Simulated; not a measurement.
**CdHClO (P6_3mc): projected density of states**

A script is to give a projected density of states; the system is CdHClO (P6_3mc).

All numbers are computed with an electronic-structure code through its Python package. Level of theory: DFT PBEsol, plane waves, PAW.

### Step 1. The system

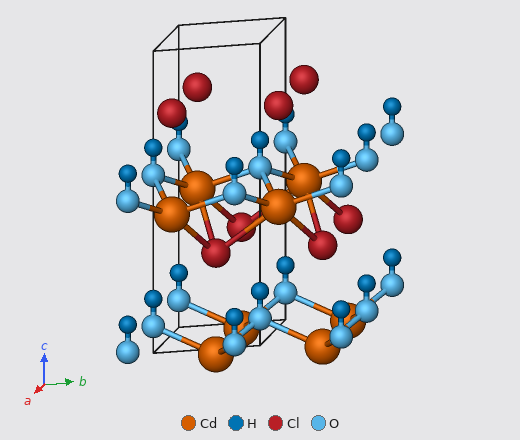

The structure that the script starts from, seen slightly off an axis (cadmium orange, hydrogen blue, chlorine red, oxygen blue). 2×2×1 cells are drawn. Atoms on cell faces are repeated.

The script reads cdhclo.cif:

```cif
data_CdHClO
_cell_length_a 3.664800
_cell_length_b 3.664800
_cell_length_c 10.230500
_cell_angle_alpha 90.00000
_cell_angle_beta 90.00000
_cell_angle_gamma 120.00000
_symmetry_space_group_name_H-M 'P 1'
_symmetry_Int_Tables_number 1
loop_
_symmetry_equiv_pos_as_xyz
'x, y, z'
loop_
_atom_site_label
_atom_site_type_symbol
_atom_site_fract_x
_atom_site_fract_y
_atom_site_fract_z
Cd1 Cd    0.333333    0.666667    0.007910
Cd2 Cd    0.666667    0.333333    0.507910
H3 H    0.000000    0.000000    0.180000
H4 H    0.000000    0.000000    0.680000
Cl5 Cl    0.333333    0.666667    0.343300
Cl6 Cl    0.666667    0.333333    0.843300
O7 O    0.000000    0.000000    0.089200
O8 O    0.000000    0.000000    0.589200
```

### Step 2. The script

pdos_cdhclo.py

```python
"""Which atoms and shells make the states of CdHClO."""

import warnings

import dft as az
from ase.io import read
import matplotlib.pyplot as plt
import numpy as np


def main() -> None:
    warnings.simplefilter("ignore", az.DeckWarning)

    atoms = read("cdhclo.cif")
    xtal = az.Crystal.from_ase(atoms)

    calculation = (
        xtal.calculation()
        .kpoints(5, 5, 2)
        .occupations("Fixed")
        .functional(az.Functional.PBESOL)
        .basis(21 * az.Ha)
        .scf(tolerance=1e-07)
        .scf(extra_bands=22)
        .density_of_states(projected=True, energy_step=0.05)
    )
    session = calculation.session()
    planned = session.plan(threads=1)
    result = planned.execute()
    rep = result.report

    dos = result.density_of_states()
    energy = np.asarray(dos.energies_ev) - dos.fermi_ev
    curves = {}
    for site in result.projected_density_of_states().sites:
        for shell in site.shells:
            weight = sum(np.sum(curve.g_bin_mean_per_ev, axis=0) for curve in shell.curves)
            name = f"{site.species} {shell.label}"
            curves[name] = curves.get(name, 0) + weight

    window = (energy > -10) & (energy < 6)
    fig, ax = plt.subplots(figsize=(5.5, 3.5))
    for name, g in curves.items():
        if g[window].max() > 0.05:
            ax.plot(energy[window], g[window], label=name, lw=1)
            print(f"{name:8s} peak {g[window].max():7.3f} states/eV at {energy[window][g[window].argmax()]:6.2f} eV")
    ax.set(xlabel="E - E_F (eV)", ylabel="states/eV")
    ax.legend(fontsize=7)
    fig.tight_layout()
    fig.savefig("pdos.png", dpi=100)


if __name__ == "__main__":
    main()
```

### Step 3. The input behind the calls

The package turns the script's settings into the engine's input:

```yaml
crystal:
  lattice:
    - [3.6648, 0.0, 0.0]
    - [-1.8323999999999991, 3.173809899789211, 0.0]
    - [0.0, 0.0, 10.2305]
  atoms:
    - { symbol: Cd, position: [0.33333299999999993, 0.6666669999999999, 0.00791] }
    - { symbol: Cd, position: [0.6666669999999999, 0.33333299999999993, 0.50791] }
    - { symbol: H, position: [0.0, 0.0, 0.18] }
    - { symbol: H, position: [0.0, 0.0, 0.68] }
    - { symbol: Cl, position: [0.33333299999999993, 0.6666669999999999, 0.3433] }
    - { symbol: Cl, position: [0.6666669999999999, 0.33333299999999993, 0.8432999999999999] }
    - { symbol: O, position: [0.0, 0.0, 0.0892] }
    - { symbol: O, position: [0.0, 0.0, 0.5892] }
basis:
  ecutwfc: 571.4391111657479
kpoints:
  mp_grid:
    grid: [5, 5, 2]
hamiltonian:
  xc: pbesol
scf:
  n_extra_bands: 22
  convergence:
    dr2_threshold: 1.0e-07
  occupations:
    method: fixed
output:
  dos:
    de: 0.05
    projected: true
```

### Step 4. Launch

Command:

```bash
$ python pdos_cdhclo.py
```

The program printed:

```text
Cd 5S    peak   2.681 states/eV at   5.47 eV
Cd 4D    peak  55.980 states/eV at  -5.88 eV
H 1S     peak   1.210 states/eV at  -4.63 eV
Cl 3S    peak   0.356 states/eV at  -4.63 eV
Cl 3P    peak   8.864 states/eV at  -0.28 eV
O 2S     peak   0.991 states/eV at  -4.63 eV
O 2P     peak   9.355 states/eV at  -4.63 eV
```

It took 9.6 s on 1 thread of Arm Neoverse V2, shared host; peak memory 0.55 GiB.

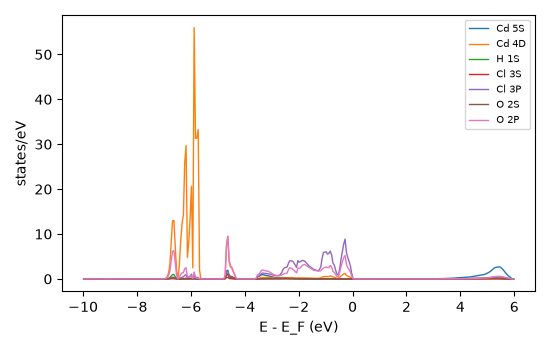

The script's own figure, pdos.png.

### Step 5. What the engine kept of the run

From the engine's report, whether the script printed it or not:

| item | value |
| --- | --- |
| SCF cycles in all | 7 |
| k-points solved | 10 |
| plane waves | 3693 |
| bands | 56 |
| valence electrons | 68 |
| free energy (eV) | -19646.46114 |
| Fermi level (eV) | 5.259 |
| lowest empty less highest filled level on the mesh, by band count (eV) | 2.466 |

### Step 6. Results

| quantity | value |
| --- | --- |
| free energy | -19646.4611 eV (-2455.8076 eV/atom) |
| gap on the mesh | 2.47 eV |

In words: On the mesh the gap is 2.47 eV; the true edges may lie between its points. Semilocal functionals usually give gaps below the measured ones. What to keep in mind:
- Along an axis with an odd division the mesh misses the point at one half; a gap read on a finite mesh is an upper bound on this functional's gap.
- Peaks are the largest values inside the energy window taken; deeper bands lie outside it.
- The crystal has a gap of about 2.47 eV on the mesh; bins of finite width blur the band edges.
- Curves are summed over the cell's atoms. Only shells that the potentials hold have channels, so projections don't add up to the total, least of all where a shell is missing (p of most metals); heights and places of peaks move with the mesh.
- The density of states is complete only as far up as bands were computed.
